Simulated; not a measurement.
# LiMgH (triplet): correlated methods under varied settings

What do other methods and options give for LiMgH (triplet) at this geometry, and how long do they take?

The runs use an electronic-structure code, Gaussian basis; the settings change from run to run.

29 further runs of the same task are left out: 12 for a known fault of the program, 8 that didn't finish, 9 set aside as unsound or not needed. Runs told in other sessions of the task aren't counted.

### 1 What is computed

The geometry is a PBE0/def2-TZVP stationary point (not a proven minimum) of the parent state, kept for this charge and spin.

3 atoms, charge 0, spin multiplicity 3.

Atoms are counted from 1 here; the program's logs count them from 0.

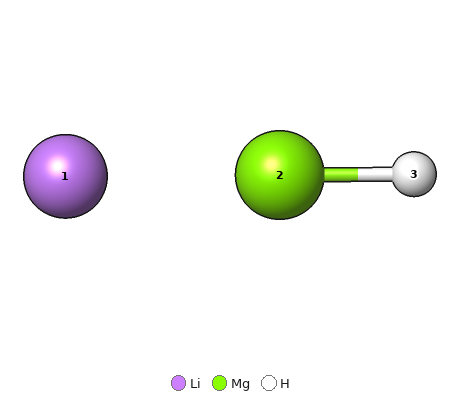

The structure; lithium purple, magnesium green, hydrogen white; atoms are numbered from 1 in the order of the file.

Coordinates:

```xyz
3

Li    0.0000    0.0000    2.4420
Mg    0.0000    0.0000   -0.3479
H     0.0000    0.0000   -2.0942
```

### 2 NEVPT2(2,4)/def2-mTZVP

The input, in.yaml:

```yaml
crystal:
  periodic: [false, false, false]
  atoms:
    - {symbol: Li, position_ang: [0.000000, 0.000000, 2.442033]}
    - {symbol: Mg, position_ang: [0.000000, 0.000000, -0.347867]}
    - {symbol: H, position_ang: [0.000000, 0.000000, -2.094167]}
basis:
  gaussian: {orbitals: def2-mTZVP}
magnetization: {spin_polarized: false, initial_magnetization: 2}
hamiltonian: {pseudopotentials: {relativity: none}}
correlation: {method: sc_nevpt2, electrons: all, active_space: {window: {electrons: 2, orbitals: 4}}}
```

Run with:

```console
> dft run in.yaml --threads 1 --pin off --events-out ev --progress --plain --max-ram 2393MiB
```

Log:

```text
Functional definition: HF
  name "HF"
  cite "Fock, Z. Phys. 61, 126 (1930) doi:10.1007/BF01340294"
  parent pbe
  exchange = exact_x
  correlation = 0
285 factors; integrals over basis functions are off by at most 1.9e-4 eV
mean field evaluation 1: about -5646.8815 eV, gradient 4.3e0 eV
mean field evaluation 2: about -5646.8896 eV, gradient 4.3e0 eV
mean field evaluation 4: about -5647.5190 eV, gradient 1.4e0 eV
mean field evaluation 8: about -5647.6206 eV, gradient 4.9e-3 eV
mean field -5647.62057634 eV, -207.5462280858 hartree, gradient 1.1e-6 eV, S^2 2.000000; 0 other end points of the search recorded, 0 dependent functions left out
reference -5647.62057634 eV, -207.5462280858 hartree; 9, 7 occupied and 16, 18 virtual orbitals, 285 factors
state -5647.64190458 eV, -207.5470118840 hartree
state -5647.64190458 eV, -207.5470118840 hartree; corrected -5650.42156542 eV, -207.6491625359 hartree
Total energy: -5650.42156542 eV, -207.6491625359 hartree
```

Wall time 0.36 s (1 thread of AMD EPYC 7B13, shared host).

From the report: 16 determinants; active occupations 1.00, 1.00, 0.00, 0.00.

### 3 CASSCF(2,5)/def2-SVP

The input, in.yaml:

```yaml
crystal:
  periodic: [false, false, false]
  atoms:
    - {symbol: Li, position_ang: [0.000000, 0.000000, 2.442033]}
    - {symbol: Mg, position_ang: [0.000000, 0.000000, -0.347867]}
    - {symbol: H, position_ang: [0.000000, 0.000000, -2.094167]}
basis:
  gaussian: {orbitals: def2-SVP}
magnetization: {spin_polarized: false, initial_magnetization: 2}
correlation: {active_space: {window: {electrons: 2, orbitals: 5}, states: [{multiplicity: 3, weights: [1, 1, 0.5, 1]}]}}
```

Same command.

Log (excerpt; [...] marks lines left out):

```text
Functional definition: HF
  name "HF"
  cite "Fock, Z. Phys. 61, 126 (1930) doi:10.1007/BF01340294"
  parent pbe
[...]
539 factors; integrals over basis functions are off by at most 1.8e-7 eV
[...]
mean field -5645.87248789 eV, -207.4819870201 hartree, gradient 3.6e-6 eV, S^2 2.000000; 10 other end points of the search recorded, 0 dependent functions left out
reference -5645.87248789 eV, -207.4819870201 hartree; 9, 7 occupied and 23, 25 virtual orbitals, 539 factors
state -5645.84546659 eV, -207.4809940058 hartree
state -5645.84546659 eV, -207.4809940058 hartree
state -5645.67932782 eV, -207.4748885183 hartree
state -5643.34801855 eV, -207.3892144831 hartree
Total energy: -5645.10817590 eV, -207.4538990725 hartree
```

It took 0.54 s on 1 thread of AMD EPYC 7B13, shared host.

From the report: 25 determinants; active occupations (of the averaged states) 1.00, 0.29, 0.29, 0.29, 0.14.

### 4 CCSDT(Q) on UHF/def2-mTZVP

The input, in.yaml:

```yaml
crystal:
  periodic: [false, false, false]
  atoms:
    - {symbol: Li, position_ang: [0.000000, 0.000000, 2.442033]}
    - {symbol: Mg, position_ang: [0.000000, 0.000000, -0.347867]}
    - {symbol: H, position_ang: [0.000000, 0.000000, -2.094167]}
basis:
  gaussian: {orbitals: def2-mTZVP}
magnetization: {spin_polarized: true, initial_magnetization: 2}
hamiltonian: {pseudopotentials: {relativity: none}}
correlation: {method: ccsdt_q, electrons: outside_noble_gas}
```

Launched as before.

Log (excerpt; [...] marks lines left out):

```text
Functional definition: HF
  name "HF"
  cite "Fock, Z. Phys. 61, 126 (1930) doi:10.1007/BF01340294"
  parent pbe
[...]
442 factors; integrals over basis functions are off by at most 2.3e-7 eV
[...]
mean field -5647.66606020 eV, -207.5478995869 hartree, gradient 9.8e-7 eV, S^2 2.017096; 2 other end points of the search recorded, 0 dependent functions left out
determinant -5647.66606020 eV, -207.5478995869 hartree, with singles and doubles -5648.36700157 eV, -207.5736587071 hartree
determinant -5645.89569154 eV, -207.4828397384 hartree, with singles and doubles -5646.60446505 eV, -207.5088866846 hartree
determinant -5645.01958474 eV, -207.4506434075 hartree, with singles and doubles -5645.72130977 eV, -207.4764313268 hartree
6 core orbitals not correlated: weight in the atoms' cores, before any rotation towards them, 1.000 or more for the frozen orbitals, at most 0.000 for the correlated occupied ones
reference -5647.66606020 eV, -207.5478995869 hartree; 3, 1 occupied and 16, 18 virtual orbitals, 442 factors
second order -0.43612994 eV of doubles, -0.00000000 eV of singles
cycle   1  -0.57764531 eV  change   -1.4e-1 eV  update   4.5e-2
[...]
cycle  15  -0.72026027 eV  change    7.2e-8 eV  update   1.5e-7
perturbative correction -0.00002598 eV, -0.0000009546 hartree
Total energy: -5648.38634645 eV, -207.5743696184 hartree
```

Wall time 1.1 s (1 thread of AMD EPYC 7B13, shared host).

From the report: ⟨S²⟩ of the determinant 2.017 (pure triplet: 2.00); correlation -0.7203 eV; T1 0.029; largest double amplitude 0.05.

### 5 HF (UHF)/6-31G*

The input, in.yaml:

```yaml
crystal:
  periodic: [false, false, false]
  atoms:
    - {symbol: Li, position_ang: [0.000000, 0.000000, 2.442033]}
    - {symbol: Mg, position_ang: [0.000000, 0.000000, -0.347867]}
    - {symbol: H, position_ang: [0.000000, 0.000000, -2.094167]}
basis:
  gaussian: {orbitals: "6-31G*", point_charges: [{charge: -1.00, position_ang: [4.961, -0.771, 0.662]}]}
magnetization: {spin_polarized: true, initial_magnetization: 2}
hamiltonian: {xc: hf}
output: {orbitals: {seedname: orbitals}}
```

The command is unchanged.

Log:

```text
Functional definition: HF
  name "HF"
  cite "Fock, Z. Phys. 61, 126 (1930) doi:10.1007/BF01340294"
  parent pbe
  exchange = exact_x
  correlation = 0
310 factors; integrals over basis functions are off by at most 7.2e-4 eV
mean field evaluation 1: about -5647.0394 eV, gradient 4.7e0 eV
mean field evaluation 2: about -5647.0624 eV, gradient 4.7e0 eV
mean field evaluation 4: about -5647.9243 eV, gradient 1.2e0 eV
mean field evaluation 8: about -5648.0455 eV, gradient 1.5e-1 eV
mean field evaluation 16: about -5647.4371 eV, gradient 3.9e0 eV
mean field evaluation 32: about -5647.9209 eV, gradient 1.3e0 eV
mean field evaluation 64: about -5647.9051 eV, gradient 5.2e-1 eV
mean field evaluation 96: about -5647.2189 eV, gradient 2.6e0 eV
mean field -5648.05124669 eV, -207.5620549291 hartree, gradient 1.0e-5 eV, S^2 2.010776; 3 other end points of the search recorded, 0 dependent functions left out
reference -5648.05124669 eV, -207.5620549291 hartree; 9, 7 occupied and 27, 29 virtual orbitals, 310 factors
Total energy: -5648.05124669 eV, -207.5620549291 hartree
```

Wall time 0.33 s (1 thread of AMD EPYC 7B13, shared host).

From the report: ⟨S²⟩ of the determinant 2.011 (pure triplet: 2.00).

### 6 MRCISD+Q(relaxed)(8,6)/6-31G

The input, in.yaml:

```yaml
crystal:
  periodic: [false, false, false]
  atoms:
    - {symbol: Li, position_ang: [0.000000, 0.000000, 2.442033]}
    - {symbol: Mg, position_ang: [0.000000, 0.000000, -0.347867]}
    - {symbol: H, position_ang: [0.000000, 0.000000, -2.094167]}
basis:
  gaussian: {orbitals: 6-31G}
magnetization: {spin_polarized: false, initial_magnetization: 2}
correlation: {method: fic_mrcisd_q_relaxed, electrons: all, active_space: {window: {electrons: 8, orbitals: 6}, states: [{multiplicity: 3, weights: [0.5, 1, 1]}]}}
```

Same command.

Log (excerpt; [...] marks lines left out):

```text
Functional definition: HF
  name "HF"
  cite "Fock, Z. Phys. 61, 126 (1930) doi:10.1007/BF01340294"
  parent pbe
[...]
469 factors; integrals over basis functions are off by at most 9.4e-8 eV
[...]
mean field -5647.36749718 eV, -207.5369275981 hartree, gradient 1.5e-6 eV, S^2 2.000000; 7 other end points of the search recorded, 0 dependent functions left out
reference -5647.36749718 eV, -207.5369275981 hartree; 9, 7 occupied and 15, 17 virtual orbitals, 469 factors
state -5647.30093300 eV, -207.5344814098 hartree
state -5647.30006764 eV, -207.5344496084 hartree
state -5643.69816116 eV, -207.4020819867 hartree
contracted CI cycle   1: correlation 0.00000000 eV, 0.0000000000 hartree, residual 5.89e0 eV
contracted CI cycle   2: correlation -0.74368451 eV, -0.0273299018 hartree, residual 2.23e0 eV
contracted CI cycle   3: correlation -0.83539569 eV, -0.0307002253 hartree, residual 8.27e-1 eV
[...]
contracted CI cycle   6: correlation -1.29126935 eV, -0.0474532733 hartree, residual 8.41e-2 eV
contracted CI cycle   7: correlation -1.29149347 eV, -0.0474615095 hartree, residual 4.20e-2 eV
contracted CI cycle   8: correlation -1.29153125 eV, -0.0474628980 hartree, residual 1.99e-2 eV
contracted CI cycle   9: correlation -1.29154014 eV, -0.0474632247 hartree, residual 9.65e-3 eV
contracted CI cycle  10: correlation -1.29154182 eV, -0.0474632864 hartree, residual 4.02e-3 eV
contracted CI cycle  11: correlation -1.29154211 eV, -0.0474632971 hartree, residual 1.29e-3 eV
state -5643.69816116 eV, -207.4020819867 hartree; corrected -5645.13249168 eV, -207.4547926608 hartree
an earlier search ended where averaged states of different weights were degenerate, so these states were given the mean of their weights and the orbitals were optimised with it; in the result, neighbours among these states lie up to 8.7e-4 eV apart
WARN: 2 active orbitals are nearly empty or full. The corrections depend on them more than the energy does, and are more stable in an active space without them
Total energy: -5646.96876905 eV, -207.5222746098 hartree
```

Wall time 2.8 s (1 thread of AMD EPYC 7B13, shared host).

From the report: 108 determinants; active occupations (of the averaged states) 2.00, 2.00, 1.96, 0.70, 0.70, 0.64. The report marks this result as in doubt.

### 7 MP2 on ROHF/def2-SVP

The input, in.yaml:

```yaml
crystal:
  periodic: [false, false, false]
  atoms:
    - {symbol: Li, position_ang: [0.000000, 0.000000, 2.442033]}
    - {symbol: Mg, position_ang: [0.000000, 0.000000, -0.347867]}
    - {symbol: H, position_ang: [0.000000, 0.000000, -2.094167]}
basis:
  gaussian: {orbitals: def2-SVP}
magnetization: {spin_polarized: false, initial_magnetization: 2}
correlation: {method: mp2, electrons: valence}
```

The command is unchanged.

Log (excerpt; [...] marks lines left out):

```text
Functional definition: HF
  name "HF"
  cite "Fock, Z. Phys. 61, 126 (1930) doi:10.1007/BF01340294"
  parent pbe
[...]
324 factors; integrals over basis functions are off by at most 6.3e-4 eV
[...]
mean field -5645.87239144 eV, -207.4819834756 hartree, gradient 2.1e-6 eV, S^2 2.000000; 10 other end points of the search recorded, 0 dependent functions left out
[...]
1 core orbitals not correlated: weight in the atoms' cores, before any rotation towards them, 1.000 or more for the frozen orbitals, at most 0.000 for the correlated occupied ones
reference -5645.87239144 eV, -207.4819834756 hartree; 8, 6 occupied and 23, 25 virtual orbitals, 324 factors
second order -0.98691113 eV of doubles, -0.00357817 eV of singles
Total energy: -5646.86288074 eV, -207.5183832861 hartree
```

Run time: 0.51 s. Hardware: 1 thread of AMD EPYC 7B13, shared host.

### 8 BCCD on UHF/def2-SVPD

The input, in.yaml:

```yaml
crystal:
  periodic: [false, false, false]
  atoms:
    - {symbol: Li, position_ang: [0.000000, 0.000000, 2.442033]}
    - {symbol: Mg, position_ang: [0.000000, 0.000000, -0.347867]}
    - {symbol: H, position_ang: [0.000000, 0.000000, -2.094167]}
basis:
  gaussian: {orbitals: def2-SVPD}
magnetization: {spin_polarized: true, initial_magnetization: 2}
correlation: {method: bccd, electrons: outside_noble_gas}
output: {forces: true}
```

Launched as before.

Log (excerpt; [...] marks lines left out):

```text
Functional definition: HF
  name "HF"
  cite "Fock, Z. Phys. 61, 126 (1930) doi:10.1007/BF01340294"
  parent pbe
[...]
401 factors; integrals over basis functions are off by at most 3.9e-4 eV
[...]
mean field -5646.00460972 eV, -207.4868424079 hartree, gradient 1.1e-6 eV, S^2 2.003217; 15 other end points of the search recorded, 0 dependent functions left out
determinant -5646.00460972 eV, -207.4868424079 hartree, with singles and doubles -5647.11826196 eV, -207.5277683729 hartree
determinant -5645.83120006 eV, -207.4804697203 hartree, with singles and doubles -5646.89005947 eV, -207.5193820861 hartree
determinant -5643.62726073 eV, -207.3994764440 hartree, with singles and doubles -5644.85867027 eV, -207.4447299098 hartree
determinant -5643.60171629 eV, -207.3985377030 hartree, with singles and doubles -5644.76872902 eV, -207.4414246299 hartree
[...]
determinant -5645.83120006 eV, -207.4804697203 hartree, with singles and doubles -5646.88479321 eV, -207.5191885545 hartree
6 core orbitals not correlated: weight in the atoms' cores, before any rotation towards them, 1.000 or more for the frozen orbitals, at most 0.000 for the correlated occupied ones
reference -5646.00460972 eV, -207.4868424079 hartree; 3, 1 occupied and 32, 34 virtual orbitals, 401 factors
second order -0.78342769 eV of doubles, -0.00000000 eV of singles
cycle   1  -1.11260144 eV  change   -3.5e-5 eV  update   3.0e-3
[...]
cycle  14  -1.11192330 eV  change   -1.9e-8 eV  update   5.4e-8
[...]
Total energy: -5647.11653303 eV, -207.5277048356 hartree
Atom 0 at     0.000000     0.000000     2.442033 Å, force     0.000000    -0.000000     0.014337 eV/Å
Atom 1 at     0.000000     0.000000    -0.347867 Å, force    -0.000000    -0.000000    -0.231953 eV/Å
Atom 2 at     0.000000     0.000000    -2.094167 Å, force     0.000000    -0.000000     0.217616 eV/Å
Dipole moment:    -0.000000     0.000000     1.144119 e Å
```

Wall time 3 s (1 thread of AMD EPYC 7B13, shared host).

From the report: ⟨S²⟩ of the determinant 2.003 (pure triplet: 2.00); correlation -1.1119 eV; largest double amplitude 0.03.

### 9 HF (UHF)/STO-3G

Edit in.yaml of step 8 so:

```diff
@@ -7,5 +7,5 @@
 basis:
-  gaussian: {orbitals: def2-SVPD}
+  gaussian: {orbitals: STO-3G}
 magnetization: {spin_polarized: true, initial_magnetization: 2}
-correlation: {method: bccd, electrons: outside_noble_gas}
-output: {forces: true}
+hamiltonian: {xc: hf, pseudopotentials: {relativity: none}}
+output: {orbitals: {seedname: orbitals}}
```

Launched as before.

Log:

```text
Functional definition: HF
  name "HF"
  cite "Fock, Z. Phys. 61, 126 (1930) doi:10.1007/BF01340294"
  parent pbe
  exchange = exact_x
  correlation = 0
153 factors; integrals over basis functions are off by at most 1.1e-3 eV
mean field evaluation 1: about -5575.3543 eV, gradient 7.5e0 eV
mean field evaluation 2: about -5575.4067 eV, gradient 7.5e0 eV
mean field evaluation 4: about -5577.2186 eV, gradient 2.6e0 eV
mean field evaluation 8: about -5577.6272 eV, gradient 1.6e-1 eV
mean field evaluation 16: about -5577.3581 eV, gradient 6.5e-1 eV
mean field evaluation 32: about -5577.0340 eV, gradient 1.3e-5 eV
mean field -5577.62681245 eV, -204.9740047064 hartree, gradient 2.7e-5 eV, S^2 2.023110; 3 other end points of the search recorded, 0 dependent functions left out
reference -5577.62681245 eV, -204.9740047064 hartree; 9, 7 occupied and 6, 8 virtual orbitals, 153 factors
Total energy: -5577.62681245 eV, -204.9740047064 hartree
```

Run time: 0.12 s. Hardware: 1 thread of AMD EPYC 7B13, shared host.

From the report: ⟨S²⟩ of the determinant 2.023 (pure triplet: 2.00).

### 10 CCSD(T) on ROHF/x2c-TZVPPall

The input, in.yaml:

```yaml
crystal:
  periodic: [false, false, false]
  atoms:
    - {symbol: Li, position_ang: [0.000000, 0.000000, 2.442033]}
    - {symbol: Mg, position_ang: [0.000000, 0.000000, -0.347867]}
    - {symbol: H, position_ang: [0.000000, 0.000000, -2.094167]}
basis:
  gaussian: {orbitals: x2c-TZVPPall}
magnetization: {spin_polarized: false, initial_magnetization: 2}
correlation: {method: ccsd_t, electrons: outside_noble_gas, diis_vectors: 1}
scf: {lower_state_search: full}
```

Launched as before.

Log (excerpt; [...] marks lines left out):

```text
Functional definition: HF
  name "HF"
  cite "Fock, Z. Phys. 61, 126 (1930) doi:10.1007/BF01340294"
  parent pbe
[...]
496 factors; integrals over basis functions are off by at most 1.9e-3 eV
[...]
mean field -5656.39474694 eV, -207.8686729080 hartree, gradient 1.3e-6 eV, S^2 2.000000; 14 other end points of the search recorded, 0 dependent functions left out
[...]
determinant -5656.39474694 eV, -207.8686729080 hartree, with singles and doubles -5657.64288774 eV, -207.9145412364 hartree
determinant -5656.27006987 eV, -207.8640911103 hartree, with singles and doubles -5657.49516756 eV, -207.9091126199 hartree
determinant -5653.74299033 eV, -207.7712226499 hartree, with singles and doubles -5655.15994292 eV, -207.8232946973 hartree
determinant -5653.65678495 eV, -207.7680546607 hartree, with singles and doubles -5655.10480620 eV, -207.8212684601 hartree
determinant -5656.39474694 eV, -207.8686729080 hartree, with singles and doubles -5657.61734924 eV, -207.9136027137 hartree
determinant -5656.27006987 eV, -207.8640911103 hartree, with singles and doubles -5657.46675877 eV, -207.9080686160 hartree
[...]
6 core orbitals not correlated: weight in the atoms' cores, before any rotation towards them, 1.000 or more for the frozen orbitals, at most 0.000 for the correlated occupied ones
reference -5656.39474694 eV, -207.8686729080 hartree; 3, 1 occupied and 56, 58 virtual orbitals, 496 factors
second order -0.89237421 eV of doubles, -0.00361557 eV of singles
cycle   1  -1.22260238 eV  change   -8.6e-8 eV  update   1.8e-6
perturbative correction -0.01858545 eV, -0.0006830026 hartree
Total energy: -5657.63593477 eV, -207.9142857194 hartree
Relativity: scalar
```

Run time: 4.9 s. Hardware: 1 thread of AMD EPYC 7B13, shared host.

From the report: correlation -1.2412 eV; T1 0.027; largest double amplitude 0.04.

### 11 All runs side by side

 † marks a result that the program doubts.

```tsv
level	correlated	functions	energy (eV)	time
NEVPT2(2,4)/def2-mTZVP	all	25	-5650.4216	0.36 s
CASSCF(2,5)/def2-SVP (mean of several states)		32	-5645.1082	0.54 s
CCSDT(Q) on UHF/def2-mTZVP	outside noble gas	25	-5648.3863	1.1 s
HF (UHF)/6-31G* (beside a point charge)		36	-5648.0512	0.33 s
MRCISD+Q(relaxed)(8,6)/6-31G (mean of several states) †	all	24	-5646.9688	2.8 s
MP2 on ROHF/def2-SVP	valence	32	-5646.8629	0.51 s
BCCD on UHF/def2-SVPD	outside noble gas	41	-5647.1165	3 s
HF (UHF)/STO-3G		15	-5577.6268	0.12 s
CCSD(T) on ROHF/x2c-TZVPPall	outside noble gas	65	-5657.6359	4.9 s
```

### 12 Summary of results

```
quantity                                value
    runs                                    9
quickest              HF (UHF)/STO-3G, 0.12 s
 slowest  CCSD(T) on ROHF/x2c-TZVPPall, 4.9 s
```

What this shows: Total energies in different bases, with other cores or another treatment of relativity can't be set against each other. CCSD(T) on ROHF/x2c-TZVPPall took 41 times as long as HF (UHF)/STO-3G; the jobs differ in more than the method.
